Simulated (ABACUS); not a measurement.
## Si: band-structure run

Si (Fd-3m, 2 atoms in the cell), computed with Kohn-Sham DFT of a periodic cell, r2SCAN, SG15 ONCV 1.2 PBE, no spin polarisation (ABACUS 3.10.1).

The structure derives from a Materials Project entry. It belongs to a series of runs on one base structure; here: bands on the converged density.

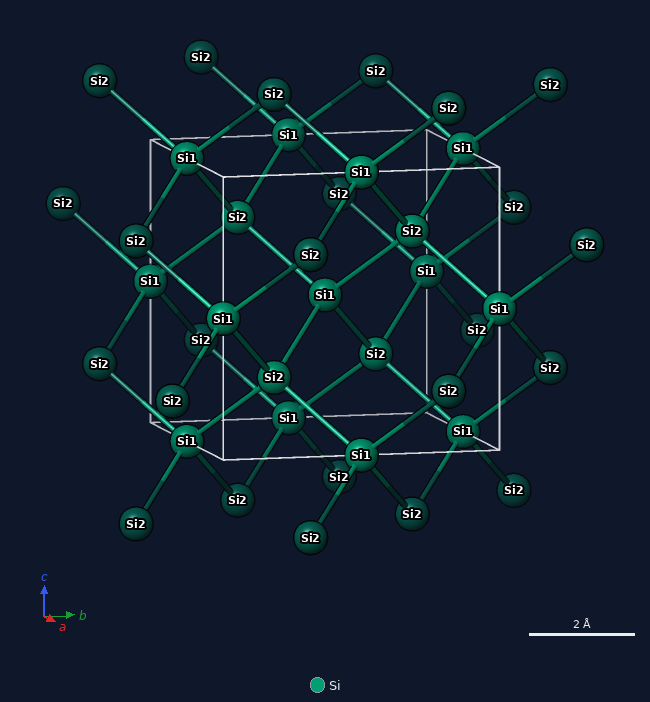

Fig. 1: The input geometry (ball-and-stick view of the cell 4 times as large as that of the calculation, set on its symmetry axes, seen slightly off an axis; neighbours outside the cell are drawn fainter; atoms are numbered from 1 in the order of the input). Near neighbours in the crystal (not all of them lie inside the picture): Si has 4 Si at 2.36 Å.

Summary:

| quantity | value |
| --- | --- |
| outcome | converged |
| space group (tolerance 0.01 Å) | Fd-3m (227) |
| electrons treated | 8 |
| Fermi energy of the self-consistent step | 6.451 eV |
| gap on the band path | 0.71 eV |
| hardware | 4 threads of Intel Xeon (Sapphire Rapids), 16 GiB of memory available, shared host |
| wall time | 22 s (CPU time 86 s) |
| peak memory | 0.36 GiB |

Input:
```
INPUT_PARAMETERS
suffix              Si
calculation         nscf
basis_type          pw
pseudo_dir          ./
symmetry            -1
dft_functional      MGGA_X_R2SCAN+MGGA_C_R2SCAN
ecutwfc             69.0
pseudo_rcut         10
nspin               1
nbands              14
ks_solver           dav
smearing_method     fd
smearing_sigma      0.00367493
scf_thr             1e-08
scf_nmax            100
mixing_type         broyden
mixing_beta         0.7
mixing_tau          1
init_chg            file
pw_diag_thr         1e-07
out_band            1
kpar                4
```

File STRU:
```
ATOMIC_SPECIES
Si 28.0850 Si_ONCV_PBE-1.2.upf

LATTICE_CONSTANT
1.8897261246

LATTICE_VECTORS
0.0000000000 2.7218511865 2.7218511865
2.7218511865 0.0000000000 2.7218511865
2.7218511865 2.7218511865 0.0000000000

ATOMIC_POSITIONS
Direct

Si
0.0
2
0.5000000000 0.5000000000 0.5000000000 1 1 1
0.7500000000 0.7500000000 0.7500000000 1 1 1
```

File KPT:
```
K_POINTS
12
Line
0.00000000 0.00000000 0.00000000 10 // G
0.50000000 0.00000000 0.50000000 10 // X
0.50000000 0.25000000 0.75000000 10 // W
0.37500000 0.37500000 0.75000000 10 // K
0.00000000 0.00000000 0.00000000 10 // G
0.50000000 0.50000000 0.50000000 10 // L
0.62500000 0.25000000 0.62500000 10 // U
0.50000000 0.25000000 0.75000000 10 // W
0.50000000 0.50000000 0.50000000 10 // L
0.37500000 0.37500000 0.75000000 1 // K
0.62500000 0.25000000 0.62500000 10 // U
0.50000000 0.00000000 0.50000000 1 // X
```

Command:
```bash
OMP_NUM_THREADS=1 mpirun -np 4 abacus > log
```

Log:
```
ABACUS v3.10.1

               Atomic-orbital Based Ab-initio Computation at UStc

 ------------------------------------------------------------------------------------

 READING GENERAL INFORMATION
                           global_out_dir = OUT.Si/
                           global_in_card = INPUT
                               pseudo_dir = ./
                              orbital_dir =
                                    DSIZE = 4
                                    GSIZE = 1

 READING UNITCELL INFORMATION
                                    ntype = 1
                  lattice constant (Bohr) = 1.88973
              lattice constant (Angstrom) = 1

 READING ATOM TYPE 1
                               atom label = Si
                      L=0, number of zeta = 1
                      L=1, number of zeta = 1
                      L=2, number of zeta = 1
             number of atom for this type = 2

                        TOTAL ATOM NUMBER = 2
DIRECT COORDINATES
    atom                   x                   y                   z     mag                  vx                  vy                  vz
taud_Si1            0.5000000000        0.5000000000        0.5000000000  0.0000        0.0000000000        0.0000000000        0.0000000000
taud_Si2            0.7500000000        0.7500000000        0.7500000000  0.0000        0.0000000000        0.0000000000        0.0000000000

                          Volume (Bohr^3) = 272.157
                             Volume (A^3) = 40.3295

 Lattice vectors: (Cartesian coordinate: in unit of a_0)
                   +0            +2.72185            +2.72185
             +2.72185                  +0            +2.72185
             +2.72185            +2.72185                  +0
 Reciprocal vectors: (Cartesian coordinate: in unit of 2 pi/a_0)
            -0.183699           +0.183699           +0.183699
            +0.183699           -0.183699           +0.183699
            +0.183699           +0.183699           -0.183699
 The esolver type has been set to : ksdft_pw

                PAO radial cut off (Bohr) = 10

 Read in pseudopotential file is Si_ONCV_PBE-1.2.upf
                     pseudopotential type = NC
          exchange-correlation functional = PBE
                 nonlocal core correction = 0
                        valence electrons = 4
                                     lmax = 1
                           number of zeta = 0
                     number of projectors = 4
                           L of projector = 0
                           L of projector = 0
                           L of projector = 1
                           L of projector = 1
 XC functional updated to : MGGA_X_R2SCAN+MGGA_C_R2SCAN
          exchange-correlation functional = MGGA_X_R2SCAN+MGGA_C_R2SCAN
     initial pseudo atomic orbital number = 0

 SETUP THE ELECTRONS NUMBER
            electron number of element Si = 4
      total electron number of element Si = 8
            AUTOSET number of electrons:  = 8
                           occupied bands = 4
                                   NBANDS = 14
                                   NLOCAL = 18

 SETUP THE PLANE WAVE BASIS
 energy cutoff for charge/potential (unit:Ry) = 276
            fft grid for charge/potential = [ 40, 40, 40 ]
                        fft grid division = [ 1, 1, 1 ]
        big fft grid for charge/potential = [ 40, 40, 40 ]
                                     nbxx = 64000
                                     nrxx = 64000

 SETUP PLANE WAVES FOR CHARGE/POTENTIAL
                    number of plane waves = 20995
                         number of sticks = 1015

 PARALLEL PW FOR CHARGE/POTENTIAL
     PROC   COLUMNS(POT)             PW
        1           1015          20995
 --------------- sum -------------------
        1           1015          20995
                            number of |g| = 249
                                  max |g| = 24.9377
                                  min |g| = 0

----------- Double Check Mixing Parameters Begin ------------
mixing_type: broyden
mixing_beta: 0.7
mixing_gg0: 1
mixing_gg0_min: 0.1
mixing_ndim: 8
----------- Double Check Mixing Parameters End ------------

 SETUP K-POINTS
                                    nspin = 1
                                   nkstot = 102
K-POINTS DIRECT COORDINATES
 KPOINTS    DIRECT_X    DIRECT_Y    DIRECT_Z  WEIGHT
       1  0.00000000  0.00000000  0.00000000  1.0000
       2  0.05000000  0.00000000  0.05000000  1.0000
       3  0.10000000  0.00000000  0.10000000  1.0000
       4  0.15000000  0.00000000  0.15000000  1.0000
       5  0.20000000  0.00000000  0.20000000  1.0000
       6  0.25000000  0.00000000  0.25000000  1.0000
       7  0.30000000  0.00000000  0.30000000  1.0000
       8  0.35000000  0.00000000  0.35000000  1.0000
       9  0.40000000  0.00000000  0.40000000  1.0000
      10  0.45000000  0.00000000  0.45000000  1.0000
      11  0.50000000  0.00000000  0.50000000  1.0000
      12  0.50000000  0.02500000  0.52500000  1.0000
      13  0.50000000  0.05000000  0.55000000  1.0000
      14  0.50000000  0.07500000  0.57500000  1.0000
      15  0.50000000  0.10000000  0.60000000  1.0000
      16  0.50000000  0.12500000  0.62500000  1.0000
      17  0.50000000  0.15000000  0.65000000  1.0000
      18  0.50000000  0.17500000  0.67500000  1.0000
      19  0.50000000  0.20000000  0.70000000  1.0000
      20  0.50000000  0.22500000  0.72500000  1.0000
      21  0.50000000  0.25000000  0.75000000  1.0000
      22  0.48750000  0.26250000  0.75000000  1.0000
      23  0.47500000  0.27500000  0.75000000  1.0000
      24  0.46250000  0.28750000  0.75000000  1.0000
      25  0.45000000  0.30000000  0.75000000  1.0000
      26  0.43750000  0.31250000  0.75000000  1.0000
      27  0.42500000  0.32500000  0.75000000  1.0000
      28  0.41250000  0.33750000  0.75000000  1.0000
      29  0.40000000  0.35000000  0.75000000  1.0000
      30  0.38750000  0.36250000  0.75000000  1.0000
[... 72 further k points ...]

           k-point number in this process = 26
       minimum distributed K point number = 25

[... K-POINTS CARTESIAN COORDINATES: 26 rows ...]

[... K-POINTS DIRECT COORDINATES: 26 rows ...]

 SETUP PLANE WAVES FOR WAVE FUNCTIONS
     energy cutoff for wavefunc (unit:Ry) = 69
              fft grid for wave functions = [ 40, 40, 40 ]
                    number of plane waves = 3383
                         number of sticks = 301

 PARALLEL PW FOR WAVE FUNCTIONS
     PROC   COLUMNS(POT)             PW
        1            301           3383
 --------------- sum -------------------
        1            301           3383

 SETUP NONLOCAL PSEUDOPOTENTIALS IN PLANE WAVE BASIS
 Si non-local projectors:
 projector 1 L=0
 projector 2 L=0
 projector 3 L=1
 projector 4 L=1
      TOTAL NUMBER OF NONLOCAL PROJECTORS = 16

 Init Non-Local PseudoPotential table :
 Init Non-Local-Pseudopotential done.

                                     npwx = 2685

 -------------------------------------------
 NONSELF-CONSISTENT
 -------------------------------------------
                                 init_chg = file
 try to read charge from file
 Read in the charge density: OUT.Si//Si-CHARGE-DENSITY.restart
 try to read kinetic energy density from file
 Read in the kinetic energy density: OUT.Si//Si-TAU-DENSITY.restart

 PW ALGORITHM --------------- ION=   1  ELEC=   1--------------------------------
 k(1/102) Iter steps (avg)=13 threshold=1e-07
 k(2/102) Iter steps (avg)=13 threshold=1e-07
 k(3/102) Iter steps (avg)=12 threshold=1e-07
 k(4/102) Iter steps (avg)=13 threshold=1e-07
 k(5/102) Iter steps (avg)=13 threshold=1e-07
 k(6/102) Iter steps (avg)=15 threshold=1e-07
 k(7/102) Iter steps (avg)=17 threshold=1e-07
 k(8/102) Iter steps (avg)=20 threshold=1e-07
 k(9/102) Iter steps (avg)=17 threshold=1e-07
 k(10/102) Iter steps (avg)=15 threshold=1e-07
 k(11/102) Iter steps (avg)=14 threshold=1e-07
 k(12/102) Iter steps (avg)=14 threshold=1e-07
 k(13/102) Iter steps (avg)=15 threshold=1e-07
 k(14/102) Iter steps (avg)=15 threshold=1e-07
 k(15/102) Iter steps (avg)=17 threshold=1e-07
 k(16/102) Iter steps (avg)=19 threshold=1e-07
 k(17/102) Iter steps (avg)=20 threshold=1e-07
 k(18/102) Iter steps (avg)=22 threshold=1e-07
 k(19/102) Iter steps (avg)=18 threshold=1e-07
 k(20/102) Iter steps (avg)=18 threshold=1e-07
 k(21/102) Iter steps (avg)=18 threshold=1e-07
 k(22/102) Iter steps (avg)=17 threshold=1e-07
 k(23/102) Iter steps (avg)=19 threshold=1e-07
 k(24/102) Iter steps (avg)=19 threshold=1e-07
 k(25/102) Iter steps (avg)=19 threshold=1e-07
 k(26/102) Iter steps (avg)=20 threshold=1e-07
[... levels at 26 k points of this process ...]

 Density error is 0.00000000000
                          Error Threshold = 1.00000000000e-07
----------------------------------------------------------
     Energy           Rydberg                 eV
----------------------------------------------------------
 E_KohnSham     -15.7837291578       -214.7486522349
 E_KS(sigma->0) -15.7837271119       -214.7486243984
 E_Harris       -15.7837291578       -214.7486522349
 E_band         0.4331630468         5.8934855989
 E_one_elec     4.6669337882         63.4968917076
 E_Hartree      1.1248985976         15.3050305996
 E_xc           -4.8188984314        -65.5644767502
 E_Ewald        -16.7566590203       -227.9860421189
 E_entropy(-TS) -0.0000040919        -0.0000556730
 E_descf        0.0000000000         0.0000000000
 E_exx          0.0000000000         0.0000000000
 E_Fermi        0.4775706160         6.4976815753
----------------------------------------------------------

 charge density convergence is achieved
 final etot is -214.74865223 eV
 EFERMI = 6.4976815753 eV

 STATE ENERGY(eV) AND OCCUPATIONS    NSPIN == 1
 1/26 kpoint (Cartesian) = 0.0000 0.0000 0.0000 (2685 pws)
       1       -6.50709      0.0196078
       2        6.11127      0.0195992
       3        6.11127      0.0195992
       4        6.11127      0.0195992
       5        8.81982    1.32612e-22
       6        8.81982    1.32612e-22
       7        8.81982    1.32612e-22
       8        9.62343    1.38852e-29
       9        14.2854    4.46028e-70
      10        14.2854    4.46027e-70
      11        14.6312    4.41844e-73
      12        18.0959        0.00000
      13        18.0959        0.00000
      14        18.0959        0.00000

 2/26 kpoint (Cartesian) = 0.0000 0.018370 0.0000 (2673 pws)
       1       -6.46130      0.0196078
       2        5.81175      0.0196078
       3        5.92465      0.0196076
       4        5.92465      0.0196076
       5        8.71503    1.07846e-21
       6        9.06423    9.99188e-25
       7        9.06423    9.99188e-25
       8        9.91157    4.36283e-32
       9        13.9501    3.64073e-67
      10        14.3367    1.59764e-70
      11        14.8264    8.90864e-75
      12        18.1757        0.00000
      13        18.1757        0.00000
      14        18.3152        0.00000

 3/26 kpoint (Cartesian) = 0.0000 0.036740 0.0000 (2681 pws)
       1       -6.32417      0.0196078
       2        5.10980      0.0196078
       3        5.49958      0.0196078
       4        5.49958      0.0196078
       5        8.44180    2.54693e-19
       6        9.66156    6.47677e-30
       7        9.66156    6.47676e-30
       8        10.5065    2.96670e-37
       9        13.2773    2.54543e-61
      10        14.4907    7.34929e-72
      11        15.3691    1.72252e-79
      12        18.4139        0.00000
      13        18.4139        0.00000
      14        18.7726        0.00000

 4/26 kpoint (Cartesian) = 0.0000 0.055110 0.0000 (2649 pws)
       1       -6.09644      0.0196078
       2        4.24467      0.0196078
       3        5.00910      0.0196078
       4        5.00910      0.0196078
       5        8.08364    3.28840e-16
       6        10.4357    1.22268e-36
       7        10.4357    1.22268e-36
       8        10.7759    1.35643e-39
       9        12.9929    7.50783e-59
      10        14.7471    4.35173e-74
      11        16.1697    1.91468e-86
      12        18.8063        0.00000
      13        18.8063        0.00000
      14        19.2916        0.00000

 5/26 kpoint (Cartesian) = 0.0000 0.073479 0.0000 (2645 pws)
       1       -5.77939      0.0196078
       2        3.31873      0.0196078
       3        4.53445      0.0196078
       4        4.53445      0.0196078
       5        7.71278    5.47244e-13
       6        10.2673    3.55033e-35
       7        11.3013    3.70809e-44
       8        11.3013    3.70809e-44
       9        13.6030    3.77096e-64
      10        15.1059    3.33233e-77
      11        17.1427        0.00000
      12        19.3372        0.00000
      13        19.3372        0.00000
      14        19.8731        0.00000

 6/26 kpoint (Cartesian) = 0.0000 0.091849 0.0000 (2650 pws)
       1       -5.37489      0.0196078
       2        2.37086      0.0196078
       3        4.10956      0.0196078
       4        4.10956      0.0196078
       5        7.37685    4.52943e-10
       6        9.49382    1.85462e-28
       7        12.2204    3.84835e-52
       8        12.2204    3.84835e-52
       9        14.6142    6.20640e-73
      10        15.5665    3.32114e-81
      11        18.2121        0.00000
      12        19.9536        0.00000
      13        19.9536        0.00000
      14        20.5561        0.00000

[... levels at 20 further k points ...]

 --------------------------------------------
 !FINAL_ETOT_IS -214.7486522348702 eV
 --------------------------------------------

 Output bands in file: OUT.Si/BANDS_1.dat
```

Standard output:
```
ABACUS v3.10.1

               Atomic-orbital Based Ab-initio Computation at UStc

 dft_functional readin is: MGGA_X_R2SCAN+MGGA_C_R2SCAN
 dft_functional in pseudopot file is: PBE
 Please make sure this is what you need
 UNIFORM GRID DIM        : 40 * 40 * 40
 UNIFORM GRID DIM(BIG)   : 40 * 40 * 40
func,idMGGA_X_R2SCAN 497
func,idMGGA_C_R2SCAN 498
 ---------------------------------------------------------
 ---------------------------------------------------------
 SPIN    KPOINTS         PROCESSORS  THREADS
 1       102             4           4
 ---------------------------------------------------------
 Use plane wave basis
 ---------------------------------------------------------
 ELEMENT NATOM       XC
 Si      2
 ---------------------------------------------------------
 Initial plane wave basis and FFT box
 ---------------------------------------------------------
 -------------------------------------------
 NONSELF-CONSISTENT :
 -------------------------------------------
 START CHARGE      : file
 ITER       ETOT/eV          EDIFF/eV         DRHO         DKIN     TIME/s
 DA1     -2.14748652e+02   0.00000000e+00   0.0000e+00   0.0000e+00  21.06
```
